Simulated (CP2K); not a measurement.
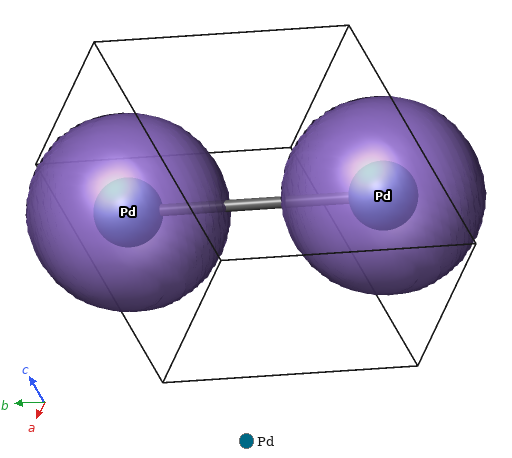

The picture shows: Pd. Isosurface of the valence pseudo-density at 0.6 e/Å³ (purple), seen at an oblique angle. Sticks mark near contacts.

Space group P-1; changed on purpose from its base cell (cell strained at random at fixed volume); computed pressure about 9 GPa in this cell.

These are results of CP2K 2026.2, CP2K Kohn-Sham DFT of a periodic cell, PBE, GTH-PBE with UZH-TZVP basis, not measurements.

In a pseudopotential calculation such maps are meaningful between the atoms, not at the nuclei.

Q: What does this surface tell about the bonding?

A: At this value the density breaks into separate islands; it holds about 85 % of the electrons treated as valence. It bridges none of the near contacts. It is pinched off along the shortest Pd–Pd (2.71 Å) and Pd–Pd (2.75 Å) contacts. On the grid the lowest density along these lines, outside the cores, is 0.32 e/Å³ (Pd–Pd, 2.71 Å) and 0.31 e/Å³ (Pd–Pd, 2.75 Å).

The PBE single point behind this took 4.1 min on one thread of Arm Neoverse V1. Command: `OMP_NUM_THREADS=1 cp2k.psmp -i pd_scf.inp -o pd_scf.out`. The host was shared, so the time is rough.
